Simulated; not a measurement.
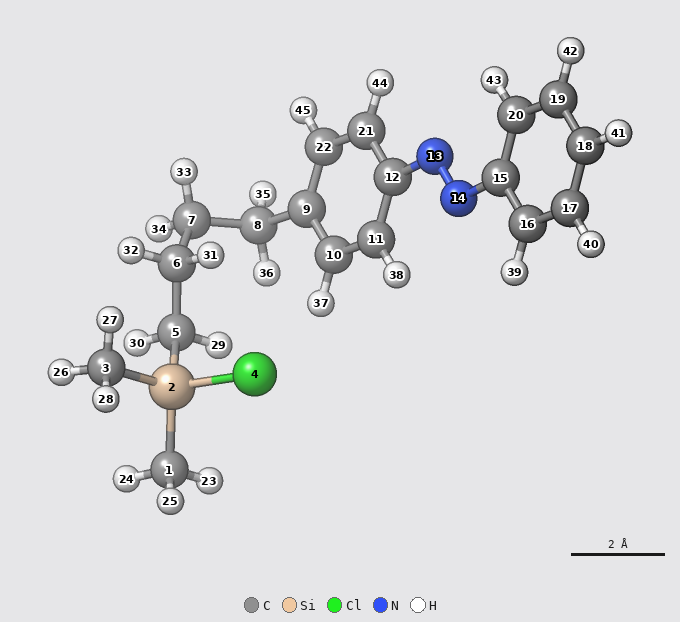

Figure 1. The structure as given in the input (ball-and-stick view, seen at a tilt; atoms are numbered from 1 in the order of the input). Bond lengths as drawn: Cl–Si 2.12 Å, C–C 1.39 to 1.55 Å, C–H 1.10 to 1.11 Å, C–N 1.41 Å, C–Si 1.88 to 1.89 Å and N–N 1.27 Å.

**Molecular dynamics of C18H23ClN2Si (part 1 of 3)**

C18H23ClN2Si, computed with RKS revPBE/6-31G*.

The geometry comes from this level: PBE-D4/def2-SVP. Figures and captions count atoms from 1; the log counts them from 0 in places.

## Output
```
Functional definition: revPBE
  name "revPBE"
  cite "Zhang & Yang, Phys. Rev. Lett. 80, 890 (1998) doi:10.1103/PhysRevLett.80.890"
  cite "Perdew, Burke & Ernzerhof, Phys. Rev. Lett. 77, 3865 (1996) doi:10.1103/PhysRevLett.77.3865"
  parameter kappa = 1.245
  parameter beta = 0.06672455060314922
  exchange = pbe_x(kappa = kappa, mu = beta*pi^2/3)
  correlation = pbe_c(beta = beta)
these checks for a lower state are left out or cut short: starts
4743 factors; their error is unknown
mean field evaluation 1: about -42381.0406 eV, gradient 1.1e2 eV
mean field evaluation 2: about -42353.8804 eV, gradient 1.5e2 eV
mean field evaluation 4: about -42411.2576 eV, gradient 1.8e1 eV
mean field evaluation 8: about -42412.1951 eV, gradient 3.7e-1 eV
mean field evaluation 16: about -42411.7676 eV, gradient 1.2e-2 eV
mean field -42411.76753987 eV, -1558.6037093617 hartree, gradient 1.6e-5 eV, S^2 0.000000; 0 other end points of the search recorded, 0 dependent functions left out
the calculation of the forces begins
reference -42411.76761209 eV, -1558.6037120156 hartree; 88, 88 occupied and 296, 296 virtual orbitals, 4743 factors
md step     0: t =     0.00 fs  T =   977.8 K  F+E_penalty+E_count = -42411.76753987 eV  E_kin = 5.687440 eV  (37 SCF iters)
these checks for a lower state are left out or cut short: starts, cluster_reference, orbital_swaps, neighbouring_geometries, increment
4743 factors; their error is unknown
mean field evaluation 32: about -42411.3368 eV, gradient 2.1e-5 eV
mean field -42411.33677126 eV, -1558.5878789072 hartree, gradient 2.1e-5 eV, S^2 0.000000; 0 other end points of the search recorded, 0 dependent functions left out
[... from here on the field's lines of each further geometry are left out, up to the last ...]
md step     1: t =     1.00 fs  T =   916.3 K  F+E_penalty+E_count = -42411.33677126 eV  E_kin = 5.330099 eV  (36 SCF iters)
md step     2: t =     2.00 fs  T =   780.6 K  F+E_penalty+E_count = -42410.44691410 eV  E_kin = 4.540491 eV  (36 SCF iters)
md step     3: t =     3.00 fs  T =   637.3 K  F+E_penalty+E_count = -42409.77414223 eV  E_kin = 3.706812 eV  (35 SCF iters)
md step     4: t =     4.00 fs  T =   559.8 K  F+E_penalty+E_count = -42409.49599749 eV  E_kin = 3.256294 eV  (36 SCF iters)
md step     5: t =     5.00 fs  T =   527.0 K  F+E_penalty+E_count = -42409.21342714 eV  E_kin = 3.065659 eV  (35 SCF iters)
md step     6: t =     6.00 fs  T =   460.6 K  F+E_penalty+E_count = -42408.75201562 eV  E_kin = 2.679091 eV  (35 SCF iters)
md step     7: t =     7.00 fs  T =   404.9 K  F+E_penalty+E_count = -42408.24821846 eV  E_kin = 2.354995 eV  (36 SCF iters)
md step     8: t =     8.00 fs  T =   392.8 K  F+E_penalty+E_count = -42408.03005656 eV  E_kin = 2.284936 eV  (36 SCF iters)
md step     9: t =     9.00 fs  T =   469.8 K  F+E_penalty+E_count = -42408.40285517 eV  E_kin = 2.732891 eV  (36 SCF iters)
md step    10: t =    10.00 fs  T =   586.5 K  F+E_penalty+E_count = -42409.11130101 eV  E_kin = 3.411444 eV  (36 SCF iters)
md step    11: t =    11.00 fs  T =   705.7 K  F+E_penalty+E_count = -42409.55616625 eV  E_kin = 4.105096 eV  (36 SCF iters)
md step    12: t =    12.00 fs  T =   678.4 K  F+E_penalty+E_count = -42409.44693491 eV  E_kin = 3.946010 eV  (36 SCF iters)
md step    13: t =    13.00 fs  T =   661.0 K  F+E_penalty+E_count = -42409.07067648 eV  E_kin = 3.844583 eV  (36 SCF iters)
md step    14: t =    14.00 fs  T =   652.9 K  F+E_penalty+E_count = -42408.86087963 eV  E_kin = 3.797917 eV  (36 SCF iters)
the calculation of the forces begins
reference -42408.94378160 eV, -1558.4999381592 hartree; 88, 88 occupied and 296, 296 virtual orbitals, 4743 factors
these checks for a lower state are left out or cut short: starts
4743 factors; their error is unknown
mean field -42408.94370902 eV, -1558.4999354922 hartree, gradient 2.1e-5 eV, S^2 0.000000; 0 other end points of the search recorded, 0 dependent functions left out
the calculation of the forces begins
reference -42408.94378160 eV, -1558.4999381592 hartree; 88, 88 occupied and 296, 296 virtual orbitals, 4743 factors
md step    15: t =    15.00 fs  T =   693.8 K  F+E_penalty+E_count = -42408.94370902 eV  E_kin = 4.035341 eV  (38 SCF iters)
```

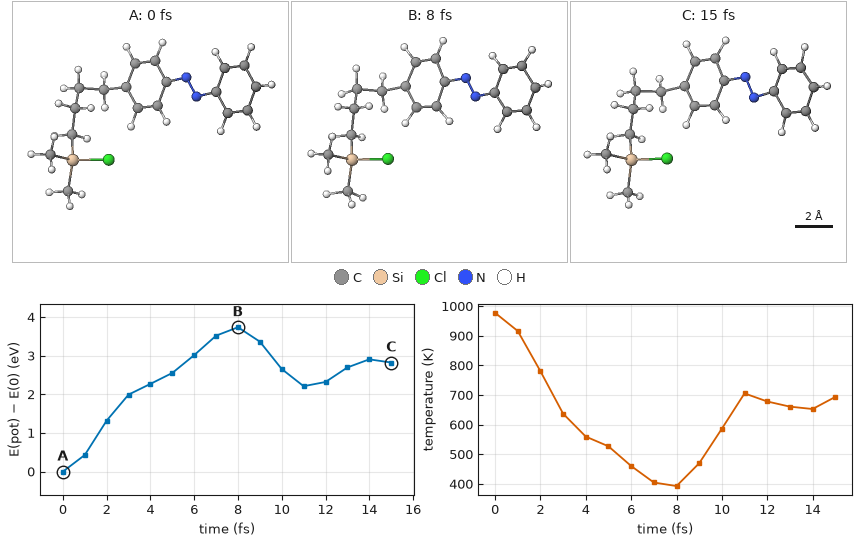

Figure 2. Frames of the molecular dynamics (ball-and-stick, seen at a tilt) above the curves, on which the letters mark them. The trajectory kept here has 16 frames over 15 fs. The temperature starts at 978 K, ranges from 393 to 978 K and averages 605 K over the second half. The potential energy ends 2.824 eV above its first value. After an unweighted best fit of the last frame on the first, the root-mean-square displacement is 0.19 Å, and H30 has moved furthest (0.43 Å).

```
Total energy: -42408.94378160 eV, -1558.4999381592 hartree
Atom 0 at    -5.098210     1.013420    -2.628094 Å, force     1.977638    -0.336402     1.245706 eV/Å
Atom 1 at    -4.082199    -0.125419    -1.394178 Å, force    -0.123639     1.230214    -0.919561 eV/Å
Atom 2 at    -4.911788    -1.795424    -1.184819 Å, force     0.080577    -1.597755    -1.183090 eV/Å
Atom 3 at    -2.098491    -0.322304    -2.166044 Å, force    -0.339424    -0.161237    -0.169975 eV/Å
Atom 4 at    -3.963210     0.626800     0.306331 Å, force     0.303021     1.077901    -1.540486 eV/Å
Atom 5 at    -3.142950    -0.276407     1.249797 Å, force    -1.854510     1.747453     1.545463 eV/Å
Atom 6 at    -2.958380     0.600299     2.509564 Å, force    -0.747159     1.569364     1.793421 eV/Å
Atom 7 at    -1.920398     1.760763     2.372589 Å, force     1.002433     0.296885     1.436270 eV/Å
Atom 8 at    -0.437993     1.317262     1.995690 Å, force    -0.552629    -0.358459     1.909457 eV/Å
Atom 9 at    -0.172078     1.132551     0.638841 Å, force    -0.769550     0.436376    -2.762588 eV/Å
Atom 10 at     1.035526     0.689293     0.077220 Å, force     0.060092     0.191839     3.388996 eV/Å
Atom 11 at     2.024423     0.321532     1.057831 Å, force    -0.269237     1.096052     0.354208 eV/Å
Atom 12 at     3.305714     0.006222     0.677953 Å, force     1.109345    -0.807251    -2.303430 eV/Å
Atom 13 at     3.463416    -0.063729    -0.642832 Å, force     0.619959    -0.305232     2.606883 eV/Å
Atom 14 at     4.768095    -0.568066    -0.927712 Å, force    -2.483052     1.779643    -3.885158 eV/Å
Atom 15 at     5.067858    -0.535282    -2.354027 Å, force    -0.154274     0.504378    -0.084763 eV/Å
Atom 16 at     6.279178    -0.999709    -2.844919 Å, force     0.234724    -0.025360     0.638166 eV/Å
Atom 17 at     7.238215    -1.589884    -1.954585 Å, force    -0.428395    -0.254852    -2.439473 eV/Å
Atom 18 at     6.868797    -1.666437    -0.657535 Å, force     0.047747     0.321388     5.154964 eV/Å
Atom 19 at     5.683168    -1.053440    -0.086512 Å, force     2.782669    -2.002658     0.978881 eV/Å
Atom 20 at     1.867241     0.434072     2.489971 Å, force    -1.059443     0.502875    -0.568232 eV/Å
Atom 21 at     0.598479     0.956812     2.958539 Å, force     0.690642    -1.070025    -1.172868 eV/Å
Atom 22 at    -4.799337     2.071424    -2.682838 Å, force     0.613396    -0.195420    -0.381162 eV/Å
Atom 23 at    -6.108607     1.074574    -2.384382 Å, force    -2.430144    -0.160670     1.038175 eV/Å
Atom 24 at    -5.097394     0.464076    -3.537700 Å, force     0.339961    -0.147116    -1.682615 eV/Å
Atom 25 at    -5.972454    -1.613953    -0.746188 Å, force     1.537585    -0.720622    -0.482047 eV/Å
Atom 26 at    -4.212511    -2.516933    -0.607269 Å, force    -1.346573     0.989565    -0.297807 eV/Å
Atom 27 at    -4.969557    -2.304852    -2.240375 Å, force    -0.359835     0.758868     1.582412 eV/Å
Atom 28 at    -3.714118     1.775621     0.225945 Å, force    -0.278682    -1.988538     0.438594 eV/Å
Atom 29 at    -5.024786     0.495460     0.539356 Å, force    -0.438852     0.564921     0.626862 eV/Å
Atom 30 at    -2.178708    -0.584325     0.834654 Å, force    -0.026375    -0.506081     0.079084 eV/Å
Atom 31 at    -3.882765    -1.058818     1.568244 Å, force     1.085573    -0.296425    -0.448225 eV/Å
Atom 32 at    -2.644102     0.046209     3.404417 Å, force     0.104415    -0.551446     0.060650 eV/Å
Atom 33 at    -3.978905     1.162089     2.918527 Å, force     1.924284    -1.459418    -1.327173 eV/Å
Atom 34 at    -1.966504     2.371035     3.338913 Å, force     0.474622    -0.897442    -0.552044 eV/Å
Atom 35 at    -2.301583     2.518217     1.693314 Å, force     0.133123     0.155922    -0.948056 eV/Å
Atom 36 at    -0.983608     1.363379    -0.119694 Å, force     0.682322     0.071779     0.921342 eV/Å
Atom 37 at     1.378472     0.768020    -0.931124 Å, force    -0.324905    -0.261463    -0.954374 eV/Å
Atom 38 at     4.397717    -0.050733    -3.108685 Å, force     0.020153    -0.356136     0.923533 eV/Å
Atom 39 at     6.472069    -0.853901    -3.898398 Å, force     0.303207    -0.191156    -0.501461 eV/Å
Atom 40 at     8.113807    -2.101903    -2.380563 Å, force     0.074916     0.267519     0.294084 eV/Å
Atom 41 at     7.507914    -2.050204     0.223238 Å, force    -0.283774     0.076395    -1.734560 eV/Å
Atom 42 at     5.514790    -1.089891     0.996321 Å, force     0.006842    -0.007816    -0.174791 eV/Å
Atom 43 at     2.781596     0.158947     3.132236 Å, force    -1.534912     0.368328    -0.721276 eV/Å
Atom 44 at     0.437135     0.840746     4.030513 Å, force    -0.403884     0.651314     0.218058 eV/Å
Dipole moment:    -0.756358     0.004613     0.250718 e Å
Checks for a lower state left out: starts
```

## Trajectory as extended XYZ (Å, eV, eV/Å), 11 of the 16 frames kept, from step=0 to step=15
```
45
Properties=species:S:1:pos:R:3:forces:R:3 step=0 time_fs=0.0 energy=-42411.76754 temperature=977.8
C    -5.1570    0.8955   -2.5252   -0.1829   0.2025  -0.2385
Si   -4.1150   -0.1624   -1.3706    0.0554  -0.0386   0.0143
C    -4.7557   -1.9290   -1.2746   -0.0928  -0.3418  -0.0134
Cl   -2.1611   -0.2481   -2.1761    0.0711  -0.0470  -0.1806
C    -3.9507    0.6356    0.3351   -0.2104   0.3770  -0.0450
C    -3.1423   -0.1822    1.3561    0.1381  -0.4475  -0.0670
C    -2.8017    0.5724    2.6499   -0.1885  -0.1026   0.4170
C    -1.8200    1.7542    2.4747   -0.0869   0.4301   0.0848
C    -0.4664    1.3249    1.9614    0.1239  -0.0373  -0.0136
C    -0.1805    1.3144    0.5753   -0.1407   0.1264  -0.2001
C     1.0409    0.8494    0.0890    0.0461   0.0208  -0.2584
C     2.0261    0.3854    0.9917   -0.2110   0.0972  -0.0907
N     3.2931   -0.1053    0.6121    0.3182  -0.1999   0.8081
N     3.5235   -0.0914   -0.6342   -0.2996   0.2016  -0.8055
C     4.7915   -0.5888   -1.0122    0.2234  -0.1066   0.0911
C     5.0660   -0.5808   -2.3969   -0.2336   0.1157  -0.1460
C     6.2954   -1.0533   -2.8737    0.0793   0.0001  -0.2896
C     7.2579   -1.5359   -1.9707    0.2345  -0.1021  -0.0987
C     6.9860   -1.5467   -0.5873    0.2176  -0.1004   0.1899
C     5.7624   -1.0769   -0.1046   -0.0290  -0.0124   0.2469
C     1.7558    0.3966    2.3769    0.2459  -0.1107   0.1685
C     0.5245    0.8585    2.8514   -0.0248   0.0163   0.2839
H    -4.7466    1.9223   -2.6033   -0.0907  -0.1346  -0.0126
H    -6.1997    0.9669   -2.1501    0.1362   0.0087  -0.0750
H    -5.1863    0.4588   -3.5437   -0.0210   0.0916   0.1345
H    -5.7745   -1.9484   -0.8336    0.1363  -0.0308  -0.0673
H    -4.0939   -2.5581   -0.6460   -0.1299   0.0669  -0.1023
H    -4.8057   -2.3869   -2.2831   -0.0169   0.0337   0.1619
H    -3.4879    1.6332    0.1657   -0.0864  -0.1415   0.0581
H    -4.9740    0.8449    0.7231    0.1327  -0.0220  -0.0235
H    -2.2002   -0.5402    0.8861   -0.1590   0.0597   0.1195
H    -3.7117   -1.0993    1.6198    0.0548   0.1274  -0.0195
H    -2.3612   -0.1429    3.3781   -0.0614   0.0839  -0.0903
H    -3.7373    0.9543    3.1159    0.1137  -0.0401  -0.0522
H    -1.7022    2.2606    3.4554   -0.0343  -0.0482  -0.1044
H    -2.2581    2.5073    1.7860    0.0530  -0.0830   0.1236
H    -0.9421    1.6651   -0.1383    0.1619  -0.0257   0.1444
H     1.2638    0.8269   -0.9868   -0.0693   0.0247   0.1832
H     4.2877   -0.1944   -3.0727    0.1539  -0.0755   0.0934
H     6.5061   -1.0447   -3.9544   -0.0334  -0.0043   0.1814
H     8.2248   -1.9088   -2.3419   -0.1506   0.0618   0.0509
H     7.7441   -1.9271    0.1161   -0.1297   0.0643  -0.1226
H     5.5193   -1.0713    0.9677    0.0827  -0.0168  -0.1912
H     2.5402    0.0335    3.0576   -0.1385   0.0637  -0.0816
H     0.3225    0.8625    3.9348    0.0425  -0.0048  -0.1656
45
Properties=species:S:1:pos:R:3:forces:R:3 step=2 time_fs=2.0 energy=-42410.44691 temperature=780.6
C    -5.1593    0.9171   -2.5249    4.0212  -1.6384  -1.2936
Si   -4.1112   -0.1589   -1.3686    0.1007   0.4882  -0.6719
C    -4.7724   -1.9061   -1.2745   -0.9570  -0.6601   0.9438
Cl   -2.1471   -0.2597   -2.1702   -0.0701  -0.0773  -0.1761
C    -3.9512    0.6215    0.3089    0.3951   2.1795   0.7519
C    -3.1378   -0.1840    1.3385   -1.6773  -0.5902   0.8310
C    -2.8125    0.5702    2.6434   -2.8639   0.9848  -0.2671
C    -1.8445    1.7543    2.4495    0.4036   0.2974   0.8467
C    -0.4671    1.3360    1.9724    0.8105  -0.5416  -0.5016
C    -0.1764    1.3060    0.5831   -1.0501  -0.1054  -1.4286
C     1.0491    0.8173    0.0615   -0.5135   0.6677   0.4946
C     2.0190    0.3772    0.9948   -0.0274   0.2041   0.0347
N     3.2877   -0.0853    0.5991    0.5265  -0.4660   2.5578
N     3.5265   -0.0968   -0.6198   -1.0958   0.6052  -2.4807
C     4.7619   -0.5715   -1.0236    2.1403  -0.9765   1.5873
C     5.0766   -0.5719   -2.3628   -0.4737   0.0374  -1.1357
C     6.3014   -1.0516   -2.8635   -0.1280   0.2971  -0.0721
C     7.2627   -1.5338   -1.9856   -0.2030  -0.4244   1.1827
C     6.9575   -1.5703   -0.5732    1.6196  -0.2447  -0.9663
C     5.7549   -1.0787   -0.1099   -1.2946   0.4489   1.3273
C     1.7836    0.4014    2.4044   -0.0348  -0.1837  -0.2166
C     0.5487    0.8723    2.8674   -0.5579   0.3072  -0.7398
H    -4.7415    1.8737   -2.6881    0.6546   1.7004   0.1948
H    -6.1018    0.9874   -2.1997   -4.2979   0.3019   1.2586
H    -5.0915    0.4788   -3.5238   -0.4241  -0.4330  -0.3383
H    -5.8267   -1.8841   -0.7796    1.3633  -0.0722  -0.7068
H    -4.0923   -2.4887   -0.5567   -0.7943   0.2183  -1.1677
H    -4.8842   -2.3420   -2.3116    0.2843  -0.0300   0.9838
H    -3.5390    1.7145    0.2377   -0.3543  -1.5651  -0.2832
H    -4.9749    0.8345    0.6936    0.0088  -0.3087   0.0558
H    -2.2523   -0.5769    0.9280    1.7406  -0.4002  -0.9615
H    -3.7282   -1.1208    1.5421    0.1561   0.5144   0.3277
H    -2.4005   -0.0694    3.4069    0.1734  -0.7430   0.5373
H    -3.9001    0.9399    3.0230    2.2766  -0.3901  -0.3140
H    -1.6984    2.2256    3.4538   -0.3024   0.1448  -0.4188
H    -2.2650    2.4922    1.7479   -0.0066   0.1587   0.1479
H    -1.0434    1.5646   -0.1387    1.4926  -0.1265   0.9375
H     1.3321    0.8438   -1.0151   -0.3978  -0.1557   0.6233
H     4.2550   -0.2300   -2.9825   -0.0187   0.2219  -0.7114
H     6.5102   -1.0015   -3.9249   -0.0288  -0.0444  -0.4598
H     8.2206   -1.9669   -2.3188   -0.2189   0.2596  -0.0825
H     7.8164   -1.9612    0.0265   -0.9366   0.2512   0.2630
H     5.4039   -1.0122    0.9638    0.8118  -0.3246  -0.8367
H     2.5637    0.0081    3.0973   -0.4070   0.3031  -0.4747
H     0.2922    0.9007    3.9123    0.1552  -0.0901   0.8182
```

Run time: the run behind this (45 atoms in its input) needed 52 s of wall time on one NVIDIA H100 GPU, with 2 threads of AMD EPYC 7R13. Launch command: `dft run in.yaml --threads 2 --pin off --events-out ev --progress --plain --max-ram 31744MiB --backend cuda --devices 0, --max-vram 18GiB`. The host and GPU were shared, and the program was a development build.
